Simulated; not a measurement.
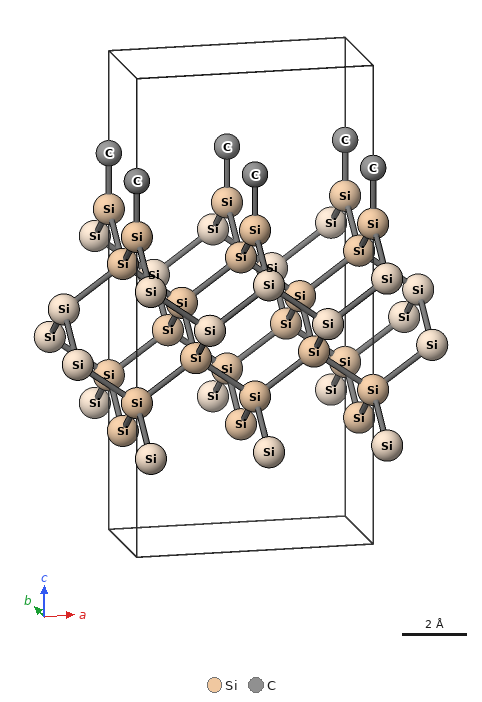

The structure (ball-and-stick view of the 2 × 1 repeat of the cell, with the vacuum cut short, seen slightly off an axis; neighbours outside the cell are drawn fainter). Near neighbours in the crystal (not all of them lie inside the picture): Si has 2 Si at 2.35 Å; Si has 4 Si at 2.34 to 2.36 Å; Si has 1 C at 1.82 Å and 2 Si at 2.34 Å; C has 1 Si at 1.82 Å.

Single-point calculation of Si₆C

Si₆C (slab, 7 atoms in the cell), computed with DFT, PBEsol, plane waves, PAW, spin-polarised.

The structure derives from an entry of the Crystallography Open Database.

The input
```yaml
crystal:
  lattice:
    - [3.8417168285, 0.0, 0.0]
    - [0.0, 3.8417168285, 0.0]
    - [0.0, 0.0, 25.7912600521]
  atoms:
    - { symbol: Si, position: [0.0, 0.5, 0.3295690084] }
    - { symbol: Si, position: [0.0, 0.0, 0.3822322752] }
    - { symbol: Si, position: [0.5, 0.0, 0.4348955421] }
    - { symbol: Si, position: [0.5, 0.5, 0.4871290477] }
    - { symbol: Si, position: [0.0, 0.5, 0.5403982211] }
    - { symbol: Si, position: [0.0, 0.0, 0.5921070366] }
    - { symbol: C, position: [0.0, 0.0, 0.6625941774], spin: 2.0 }
basis:
  ecutwfc: 420
kpoints:
  mp_grid: { grid: [6, 6, 1] }
hamiltonian:
  xc: pbesol
scf:
  occupations: { method: gaussian, width: 0.05 }
output:
  forces: true
  eigenvalues: true
magnetization:
  spin_polarized: true
efield:
  axis: 3
  dipole_correction: true
  ramp_width: 0.04
```

Run on 1 thread of AMD EPYC (Zen 5), 32 GiB of memory available, shared host.

Run as:
```bash
dft run input.yaml --threads 1 --pin off --max-ram 2560MiB --backend cpu --events-out ev --progress --plain --runs-dir out
```

What the program printed
```
Engine: dft, x86_64-unknown-linux-gnu
Pseudopotentials: kind: paw
Pseudopotential: Si, paw, valence charge 4, recommended cutoff 420 eV (normal), Si.paw
Pseudopotential: C, paw, valence charge 4, recommended cutoff 420 eV (normal), C.paw
Functional definition: PBEsol
  exchange = pbesol_x
  correlation = pbesol_c
Crystal: 7 atoms, lattice volume = 380.648 Å³
Basis set: ecut = 420 eV, 7511 PW (Γ), exchange–correlation on 54×54×360 points (8 copies of the dense FFT grid, shifted against one another)
Bands: 22, of which v1, the nominal top of the filled ones, is band 14 counted from 1 (13 counted from 0)
Symmetry: 4 space group operations
k-points: 16 of 36
Non-local potential: Si, projectors of the file, l = 0: 2, l = 1: 2, l = 2: 2
Non-local potential: C, projectors of the file, l = 0: 2, l = 1: 2, l = 2: 1
PAW form: soft (Blöchl's): semilocal exchange-correlation on the pseudo side does not see the compensation charge
PAW frozen core: Si, regenerated for the run's functional, and the local potential with it (the file was generated under x = pbe(κ = 0.804, μ = 0.2195149727645171), c = pbe(β = 0.06672455060314922))
PAW frozen core: C, regenerated for the run's functional, and the local potential with it (the file was generated under x = pbe(κ = 0.804, μ = 0.2195149727645171), c = pbe(β = 0.06672455060314922))
PAW one-centre angular grid: Si, 110 points (default); XC on 64 Gauss nodes
PAW one-centre angular grid: C, 110 points (default); XC on 64 Gauss nodes
Initial density: superposition of atomic densities (neutral atoms: chi_scale 0, normalization atom)
Starting moments: Σ|m| = 2 μB on 1 of 7 sites
Initial wavefunctions: pseudopotential atomic-orbital guess
Functional: x = pbesol(κ = 0.804, μ = 0.12345679012345678), c = pbesol(β = 0.046)
SCF iter   1: F=—  HF=-3968.076452 eV  |F-HF|=—  |Δ(HF+E_count)|=         —  Δρ=2.13e-2 (↑1.55e-2 ↓2.13e-2)  dr2=1.93e1  dr2_m=1.41e-1  M=1.365 μB ∫|m|=1.710 μB  β_m=0.30  ethr=3.10e-3  p=-0.000 e·Å  D=-1.35e-8 V/Å  ΔV_dip=0.00 eV  dr2_dipole=8.88e0  V_vac-E_F(+/−)=6.61/6.61 eV  ⟨swp⟩=10.0  Hψ=5177  notcnv=0  defer=2
efield: sawtooth ramp at fractional position 0.9761 (placed from the atoms, in the widest stretch of the axis that holds none; the zero of the levels goes with the place), width 0.0400; the density the first Hamiltonian is built on has a dipole p = -0.000 e·Å; the dipole correction subtracts the counter field D = -1.35e-8 V/Å, which shifts the + side's vacuum level by +0.00 eV against the − side's; the planar-averaged density in the ramp window peaks in size at 1.5e-8 e/Å³
preconditioner: auto → LDOS  [metal: Δε(μ)=0.056 eV  Ē_g=7.457 eV  σ=0.050 eV  W_gap=0.44  n_scr=34 (ndim 8)  ℏωp=10.1 eV  f_vac=0.524  D(μ)=3.21/eV (n_scr^D=10)]
spin=Collinear: LDOS preconditioning applied to the charge; magnetization (m = ρ↑ − ρ↓) channel mixes plain (no charge-response kernel on spin).
SCF iter   2: F=—  HF=-3967.140820 eV  |F-HF|=—  |Δ(HF+E_count)|=   9.36e-1  Δρ=1.23e-2 (↑8.71e-3 ↓1.23e-2)  dr2=3.71e0  dr2_m=7.97e-2  M=1.172 μB ∫|m|=1.602 μB  β_m=0.30  ethr=3.10e-3  p=-0.083 e·Å  D=-3.93e-2 V/Å  ΔV_dip=1.01 eV  dr2_dipole=1.46e0  V_vac-E_F(+/−)=7.43/6.41 eV  ⟨swp⟩=2.9  Hψ=1348  notcnv=0  defer=41  κ⁻¹=1.0e0(r=1)
SCF iter   3: F=—  HF=-3966.932755 eV  |F-HF|=—  |Δ(HF+E_count)|=   2.08e-1  Δρ=7.42e-3 (↑7.42e-3 ↓5.40e-3)  dr2=2.19e0  dr2_m=3.98e-2  M=1.421 μB ∫|m|=1.578 μB  β_m=0.30  ethr=3.10e-3  p=-0.133 e·Å  D=-6.33e-2 V/Å  ΔV_dip=1.63 eV  dr2_dipole=3.89e-1  V_vac-E_F(+/−)=7.73/6.09 eV  ⟨swp⟩=2.0  Hψ=847  notcnv=0  defer=47  κ⁻¹=9.0e-3(r=2)
SCF iter   4: F=—  HF=-3966.937880 eV  |F-HF|=—  |Δ(HF+E_count)|=   5.13e-3  Δρ=8.21e-3 (↑4.39e-3 ↓8.21e-3)  dr2=3.01e0  dr2_m=4.44e-2  M=1.118 μB ∫|m|=1.497 μB  β_m=0.30  ethr=3.10e-3  p=-0.096 e·Å  D=-4.58e-2 V/Å  ΔV_dip=1.18 eV  dr2_dipole=1.62e0  V_vac-E_F(+/−)=7.33/6.14 eV  ⟨swp⟩=1.4  Hψ=896  notcnv=0  defer=57  κ⁻¹=4.4e-3(r=3)
SCF iter   5: F=—  HF=-3966.854241 eV  |F-HF|=—  |Δ(HF+E_count)|=   8.36e-2  Δρ=5.61e-3 (↑2.79e-3 ↓5.61e-3)  dr2=2.39e0  dr2_m=2.77e-2  M=1.112 μB ∫|m|=1.459 μB  β_m=0.30  ethr=3.10e-3  p=-0.114 e·Å  D=-5.40e-2 V/Å  ΔV_dip=1.39 eV  dr2_dipole=1.36e0  V_vac-E_F(+/−)=7.21/5.82 eV  ⟨swp⟩=1.8  Hψ=868  notcnv=0  defer=58  κ⁻¹=7.4e-5(r=4)
SCF iter   6: F=—  HF=-3966.806012 eV  |F-HF|=—  |Δ(HF+E_count)|=   4.82e-2  Δρ=2.65e-3 (↑2.65e-3 ↓2.14e-3)  dr2=3.69e-2  dr2_m=1.67e-2  M=1.086 μB ∫|m|=1.395 μB  β_m=0.30  ethr=3.10e-3  p=-0.145 e·Å  D=-6.90e-2 V/Å  ΔV_dip=1.78 eV  dr2_dipole=3.79e-3  V_vac-E_F(+/−)=7.43/5.65 eV  ⟨swp⟩=1.0  Hψ=767  notcnv=0  defer=58  κ⁻¹=1.9e-5(r=5)
SCF iter   7: F=—  HF=-3966.822305 eV  |F-HF|=—  |Δ(HF+E_count)|=   1.63e-2  Δρ=3.30e-3 (↑9.83e-4 ↓3.30e-3)  dr2=4.08e-1  dr2_m=1.13e-2  M=1.073 μB ∫|m|=1.371 μB  β_m=0.30  ethr=1.32e-4  p=-0.141 e·Å  D=-6.72e-2 V/Å  ΔV_dip=1.73 eV  dr2_dipole=2.26e-1  V_vac-E_F(+/−)=7.37/5.63 eV  ⟨swp⟩=2.5  Hψ=1173  notcnv=0  defer=62  κ⁻¹=1.3e-5(r=6)
SCF iter   8: F=—  HF=-3966.825040 eV  |F-HF|=—  |Δ(HF+E_count)|=   2.73e-3  Δρ=3.60e-3 (↑3.60e-3 ↓1.17e-3)  dr2=6.03e-1  dr2_m=1.54e-2  M=0.983 μB ∫|m|=1.273 μB  β_m=0.30  ethr=1.32e-4  p=-0.172 e·Å  D=-8.17e-2 V/Å  ΔV_dip=2.11 eV  dr2_dipole=2.92e-1  V_vac-E_F(+/−)=7.59/5.49 eV  ⟨swp⟩=2.1  Hψ=949  notcnv=0  defer=62  κ⁻¹=1.2e-5(r=7)
SCF iter   9: F=—  HF=-3966.828935 eV  |F-HF|=—  |Δ(HF+E_count)|=   3.90e-3  Δρ=3.45e-3 (↑3.45e-3 ↓1.11e-3)  dr2=4.14e-1  dr2_m=1.54e-2  M=0.900 μB ∫|m|=1.219 μB  β_m=0.30  ethr=1.32e-4  p=-0.170 e·Å  D=-8.10e-2 V/Å  ΔV_dip=2.09 eV  dr2_dipole=1.93e-1  V_vac-E_F(+/−)=7.58/5.49 eV  ⟨swp⟩=1.0  Hψ=863  notcnv=0  defer=62  κ⁻¹=2.6e-6(r=8)
SCF iter  10: F=—  HF=-3966.836371 eV  |F-HF|=—  |Δ(HF+E_count)|=   7.44e-3  Δρ=3.61e-3 (↑3.61e-3 ↓1.12e-3)  dr2=4.75e-1  dr2_m=1.48e-2  M=0.844 μB ∫|m|=1.160 μB  β_m=0.30  ethr=1.32e-4  p=-0.170 e·Å  D=-8.10e-2 V/Å  ΔV_dip=2.09 eV  dr2_dipole=2.18e-1  V_vac-E_F(+/−)=7.57/5.49 eV  ⟨swp⟩=1.0  Hψ=639  notcnv=0  defer=62  κ⁻¹=2.2e-6(r=8)
SCF iter  11: F=—  HF=-3966.834488 eV  |F-HF|=—  |Δ(HF+E_count)|=   1.88e-3  Δρ=2.37e-3 (↑2.37e-3 ↓9.88e-4)  dr2=1.79e-1  dr2_m=8.02e-3  M=0.836 μB ∫|m|=1.161 μB  β_m=0.30  ethr=1.32e-4  p=-0.169 e·Å  D=-8.05e-2 V/Å  ΔV_dip=2.08 eV  dr2_dipole=8.35e-2  V_vac-E_F(+/−)=7.55/5.48 eV  ⟨swp⟩=1.4  Hψ=673  notcnv=0  defer=62  κ⁻¹=1.7e-6(r=8)
SCF iter  12: F=—  HF=-3966.835239 eV  |F-HF|=—  |Δ(HF+E_count)|=   7.51e-4  Δρ=1.68e-3 (↑1.68e-3 ↓8.72e-4)  dr2=6.03e-2  dr2_m=4.85e-3  M=0.834 μB ∫|m|=1.151 μB  β_m=0.30  ethr=1.32e-4  p=-0.167 e·Å  D=-7.95e-2 V/Å  ΔV_dip=2.05 eV  dr2_dipole=2.62e-2  V_vac-E_F(+/−)=7.54/5.49 eV  ⟨swp⟩=1.1  Hψ=656  notcnv=0  defer=59  κ⁻¹=4.5e-6(r=8)
SCF iter  13: F=—  HF=-3966.836578 eV  |F-HF|=—  |Δ(HF+E_count)|=   1.34e-3  Δρ=1.18e-3 (↑1.18e-3 ↓9.83e-4)  dr2=7.84e-3  dr2_m=3.18e-3  M=0.832 μB ∫|m|=1.139 μB  β_m=0.30  ethr=1.32e-4  p=-0.168 e·Å  D=-7.97e-2 V/Å  ΔV_dip=2.06 eV  dr2_dipole=1.75e-3  V_vac-E_F(+/−)=7.54/5.49 eV  ⟨swp⟩=1.0  Hψ=694  notcnv=0  defer=59  κ⁻¹=4.1e-6(r=8)
SCF iter  14: F=—  HF=-3966.838248 eV  |F-HF|=—  |Δ(HF+E_count)|=   1.67e-3  Δρ=1.17e-3 (↑1.17e-3 ↓1.00e-3)  dr2=1.03e-2  dr2_m=2.70e-3  M=0.810 μB ∫|m|=1.121 μB  β_m=1.20  ethr=2.80e-5  p=-0.169 e·Å  D=-8.03e-2 V/Å  ΔV_dip=2.07 eV  dr2_dipole=2.31e-3  V_vac-E_F(+/−)=7.55/5.48 eV  ⟨swp⟩=1.1  Hψ=649  notcnv=0  defer=59
Mixer restart at iter 14: flushing history
spin-set hold released at iteration 14 (site moments contracting): the magnetisation degrees of freedom join the quasi-Newton model from the next iteration; the mixer history was flushed
SCF iter  15: F=—  HF=-3966.841353 eV  |F-HF|=—  |Δ(HF+E_count)|=   3.11e-3  Δρ=1.21e-3 (↑1.21e-3 ↓5.96e-4)  dr2=3.84e-2  dr2_m=1.07e-3  M=0.741 μB ∫|m|=1.064 μB  β_m=0.62  ethr=2.80e-5  p=-0.171 e·Å  D=-8.11e-2 V/Å  ΔV_dip=2.09 eV  dr2_dipole=1.53e-2  V_vac-E_F(+/−)=7.56/5.46 eV  ⟨swp⟩=2.0  Hψ=868  notcnv=0  defer=59  recentre
density mixer auto → msr1: a metal under ldos (density of states about μ 1.02 of a free-electron gas's, 34 screened modes)
SCF iter  16: F=—  HF=-3966.838707 eV  |F-HF|=—  |Δ(HF+E_count)|=   2.65e-3  Δρ=9.33e-4 (↑9.33e-4 ↓5.31e-4)  dr2=1.04e-2  dr2_m=1.56e-3  M=0.799 μB ∫|m|=1.109 μB  β_m=0.81  ethr=2.80e-5  p=-0.172 e·Å  D=-8.19e-2 V/Å  ΔV_dip=2.11 eV  dr2_dipole=4.23e-3  V_vac-E_F(+/−)=7.58/5.47 eV  ⟨swp⟩=1.5  Hψ=676  notcnv=0  defer=59
SCF iter  17: F=—  HF=-3966.839691 eV  |F-HF|=—  |Δ(HF+E_count)|=   9.84e-4  Δρ=7.08e-4 (↑7.08e-4 ↓3.88e-4)  dr2=5.90e-3  dr2_m=8.59e-4  M=0.783 μB ∫|m|=1.092 μB  β_m=0.91  ethr=2.80e-5  p=-0.175 e·Å  D=-8.30e-2 V/Å  ΔV_dip=2.14 eV  dr2_dipole=2.53e-3  V_vac-E_F(+/−)=7.61/5.46 eV  ⟨swp⟩=1.2  Hψ=683  notcnv=0  defer=58
SCF iter  18: F=—  HF=-3966.840760 eV  |F-HF|=—  |Δ(HF+E_count)|=   1.07e-3  Δρ=1.55e-4 (↑1.55e-4 ↓1.17e-4)  dr2=1.26e-3  dr2_m=4.44e-5  M=0.748 μB ∫|m|=1.057 μB  β_m=0.85  ethr=2.11e-5  p=-0.178 e·Å  D=-8.45e-2 V/Å  ΔV_dip=2.18 eV  dr2_dipole=5.77e-4  V_vac-E_F(+/−)=7.64/5.46 eV  ⟨swp⟩=2.0  Hψ=914  notcnv=0  defer=58
SCF iter  19: F=—  HF=-3966.840769 eV  |F-HF|=—  |Δ(HF+E_count)|=   8.77e-6  Δρ=1.10e-4 (↑1.10e-4 ↓7.04e-5)  dr2=1.71e-4  dr2_m=2.47e-5  M=0.746 μB ∫|m|=1.053 μB  β_m=0.93  ethr=4.51e-6  p=-0.177 e·Å  D=-8.43e-2 V/Å  ΔV_dip=2.17 eV  dr2_dipole=1.01e-4  V_vac-E_F(+/−)=7.63/5.46 eV  ⟨swp⟩=1.2  Hψ=855  notcnv=0  defer=58
SCF iter  20: F=—  HF=-3966.840834 eV  |F-HF|=—  |Δ(HF+E_count)|=   6.52e-5  Δρ=4.13e-5 (↑4.13e-5 ↓3.10e-5)  dr2=1.15e-5  dr2_m=3.65e-6  M=0.740 μB ∫|m|=1.046 μB  β_m=0.96  ethr=6.11e-7  p=-0.176 e·Å  D=-8.36e-2 V/Å  ΔV_dip=2.16 eV  dr2_dipole=2.81e-6  V_vac-E_F(+/−)=7.62/5.46 eV  ⟨swp⟩=2.1  Hψ=1073  notcnv=0  defer=58
SCF iter  21: F=—  HF=-3966.840737 eV  |F-HF|=—  |Δ(HF+E_count)|=   9.65e-5  Δρ=1.42e-5 (↑1.42e-5 ↓1.01e-5)  dr2=7.91e-6  dr2_m=3.18e-7  M=0.736 μB ∫|m|=1.042 μB  β_m=0.90  ethr=4.10e-8  p=-0.176 e·Å  D=-8.35e-2 V/Å  ΔV_dip=2.15 eV  dr2_dipole=3.35e-6  V_vac-E_F(+/−)=7.62/5.46 eV  ⟨swp⟩=2.0  Hψ=1113  notcnv=0  defer=58
SCF iter  22: F=—  HF=-3966.840738 eV  |F-HF|=—  |Δ(HF+E_count)|=   8.28e-7  Δρ=5.24e-6 (↑3.43e-6 ↓5.24e-6)  dr2=4.07e-7  dr2_m=2.22e-8  M=0.736 μB ∫|m|=1.041 μB  β_m=0.93  ethr=2.83e-8  p=-0.176 e·Å  D=-8.34e-2 V/Å  ΔV_dip=2.15 eV  dr2_dipole=8.10e-9  V_vac-E_F(+/−)=7.62/5.46 eV  ⟨swp⟩=2.3  Hψ=1010  notcnv=0  defer=56
SCF iter  23: F=—  HF=-3966.840739 eV  |F-HF|=—  |Δ(HF+E_count)|=   4.09e-7  Δρ=1.24e-6 (↑1.08e-6 ↓1.24e-6)  dr2=4.48e-8  dr2_m=1.99e-9  M=0.736 μB ∫|m|=1.041 μB  β_m=0.87  ethr=3.57e-10  p=-0.176 e·Å  D=-8.34e-2 V/Å  ΔV_dip=2.15 eV  dr2_dipole=9.03e-10  V_vac-E_F(+/−)=7.62/5.46 eV  ⟨swp⟩=12.8  Hψ=4248  notcnv=0
SCF iter  24: F=—  HF=-3966.840739 eV  |F-HF|=—  |Δ(HF+E_count)|=   7.81e-8  Δρ=6.19e-7 (↑6.19e-7 ↓5.44e-7)  dr2=2.79e-9  dr2_m=9.76e-10  M=0.736 μB ∫|m|=1.041 μB  β_m=0.85  ethr=1.60e-10  p=-0.176 e·Å  D=-8.34e-2 V/Å  ΔV_dip=2.15 eV  dr2_dipole=4.22e-10  V_vac-E_F(+/−)=7.62/5.46 eV  ⟨swp⟩=4.0  Hψ=1891  notcnv=0
SCF iter  25: F=-3966.840739 eV  HF=-3966.840739 eV  |F-HF|=1.17e-9  |Δ(HF+E_count)|=   7.64e-9  Δρ=4.11e-7 (↑3.49e-7 ↓4.11e-7)  dr2=7.47e-10  dr2_m=4.74e-10  M=0.736 μB ∫|m|=1.041 μB  ethr=9.96e-12  p=-0.176 e·Å  D=-8.34e-2 V/Å  ΔV_dip=2.15 eV  dr2_dipole=1.68e-10  V_vac-E_F(+/−)=7.62/5.46 eV  ⟨swp⟩=3.0  Hψ=1670  notcnv=0
SCF 1 converged in 25 iterations: F = -3966.840739 eV  dr2 = 7.47e-10
  greatest PAW one-centre occupation: 0.759 electrons in one spin orbital (limit 2), on the C atom at site 6 (counted from 0), in its partial waves of l = 0
```

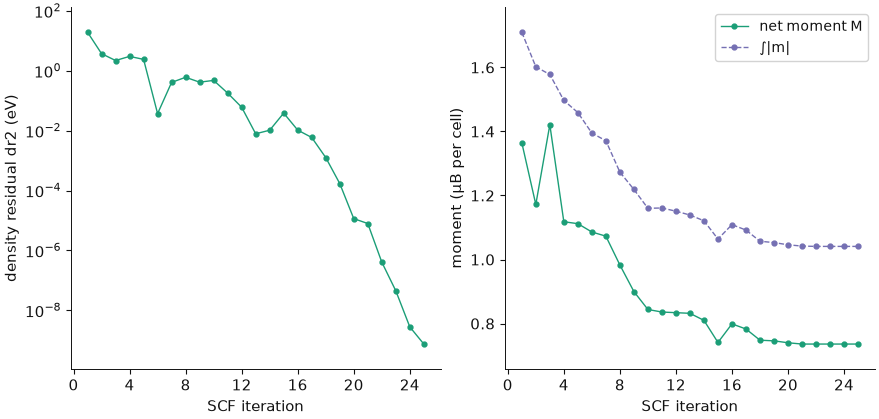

Convergence of the self-consistent field: density residual dr2 and magnetic moment against the SCF iteration. The residual falls unevenly and jumps up by a factor of two or more 2 times on the way down. The net moment goes from 1.4 to 0.7 μB per cell.

```
SCF converged after 25 iterations
Magnetization: 0.7363 μB (14.3681 up, 13.6319 down)
Absolute magnetization: 1.0429 μB (∫|ρ↑−ρ↓|, with the PAW one-centre terms)
Spin contamination: 0.1367 ħ² per cell (⟨S²⟩ above its minimum at these occupations)
Per-site moments (μB) at R_I (Å): [(-0.026674872504453016, 0.9704316149709971), (-0.003506879474699696, 0.9704316149709971), (-0.008151006413469004, 0.9677990633707688), (0.004716648120636718, 0.9677990633707688), (0.008868921441958551, 0.9646046549446734), (0.00806900351997537, 0.7499052737144881), (0.3860635244441398, 0.7499052737144881)]
Free energy (F): -3966.840739 eV
Harris-Foulkes:  -3966.840739 eV  (|F-HF|=1.17e-9)
Internal energy: -3966.835874 eV  (E = F + TS)
E sigma→0 (E₀):  -3966.838306 eV
Entropy (-TS):   -0.004865 eV (-0.695 meV/atom)
Fermi energy:    -2.238308 eV
Dipole field:    D = -0.083442 V/Å  (p = -0.175529 e·Å, saw-weighted, corrected)
Work function:   Φ+ = 7.6161 eV   Φ− = 5.4640 eV
Levels:          The Fermi level and band energies are counted from a zero that moves with the ramp; work functions are not
--- Per-component energies (eV) ---
  E_band       = -190.764976
  E_kinetic    = 310.789446
  E_local      = -8173.482733  (includes V_loc(G=0)·N_el)
  E_nonlocal   = 185.713568
  E_hartree    = 3916.946374
  E_xc         = -367.481912
  E_vxc        = -328.995535  (∫ρ·V_xc dr)
  E_paw        = -3086.227209  (= ΣΔE_a)
  E_vpaw       = -18.321632  (= ΣTr[D̂ρ^β])
  E_aug_tail   = 0.000040  (compensation charges beyond the density's cutoff)
  E_efield     = 0.007323  (sawtooth field / dipole correction)
  E_vefield    = -0.361071  (∫n·V_field dr)
  E_ewald      = 3246.688764
  E_core_change = 0.210464  (= ΣΔE_core)
  E_smearing   = -0.004865  (= −TS)
  E_closure    = 0.000000  (closes the sum)
  Σ components = -3966.840739   (vs F -3966.840739, Δ=0.00e0)
--- Forces (eV/Å), atoms counted from 1 ---
  atom   1  Si     0.00000000     0.00000000     0.03610375
  atom   2  Si     0.00000000     0.00000000    -0.03098477
  atom   3  Si     0.00000000     0.00000000     0.00534974
  atom   4  Si     0.00000000     0.00000000    -0.04238267
  atom   5  Si     0.00000000     0.00000000    -0.03859759
  atom   6  Si     0.00000000     0.00000000    -0.07732211
  atom   7  C      0.00000000     0.00000000     0.14783292
  max |Σ_I F_I| component: 7.18e-7 eV/Å
--- Band table (eV; the first three rows and the last of 32) ---
  k-point 0 ↑: bands = ["-13.8104", "-13.0637", "-11.9897", "-10.2245", "-7.8754", "-5.3071", "-4.6989", "-4.6024", "-3.8333", "-3.4873", "-3.2639", "-2.7918", "-2.2295", "-2.1349", "-1.6149", "-1.2347", "-1.1235", "-0.2539", "-0.1520", "0.3232", "0.8537", "1.0386"]
  k-point 1 ↑: bands = ["-13.5904", "-12.9100", "-11.8585", "-10.0166", "-8.1250", "-6.1777", "-5.4533", "-4.5883", "-4.4235", "-4.0376", "-3.3704", "-2.9510", "-2.5085", "-2.2013", "-1.7592", "-0.8293", "-0.0819", "0.0271", "0.7010", "0.9463", "0.9999", "1.9323"]
  k-point 2 ↑: bands = ["-13.0137", "-12.5235", "-11.5895", "-9.4902", "-8.9158", "-7.8499", "-6.4423", "-5.6340", "-4.0997", "-3.9397", "-3.4798", "-3.1693", "-2.6089", "-2.3528", "-2.1839", "-0.3548", "0.2375", "0.3364", "0.8402", "0.8880", "1.5855", "1.9925"]
  k-point 15 ↓: bands = ["-11.6730", "-9.9150", "-9.9004", "-9.8618", "-9.6556", "-8.7638", "-7.9115", "-5.5799", "-5.5523", "-5.4723", "-5.2101", "-3.5881", "-2.8945", "-2.8928", "-2.8594", "-1.4709", "-0.9968", "-0.3282", "0.2139", "0.7738", "0.8504", "2.3616"]
```

Results in brief

- outcome: converged
- electrons treated: 28
- free energy: −3966.8407 eV
- Fermi energy: −2.238 eV
- gap on the k-point mesh: none (metallic)
- net moment of the cell: 0.74 μB
- integrated absolute moment: 1.04 μB
- largest force (length of the vector): 0.148 eV/Å
- wall time: 18 s
- peak memory: 0.65 GiB

Settings chosen away from the usual ones: kpoints.mp_grid.grid set to [6, 6, 1] (from [8, 8, 1]). These settings are looser than, or depart from, a standard set-up, so the numbers are not reference values for this system.
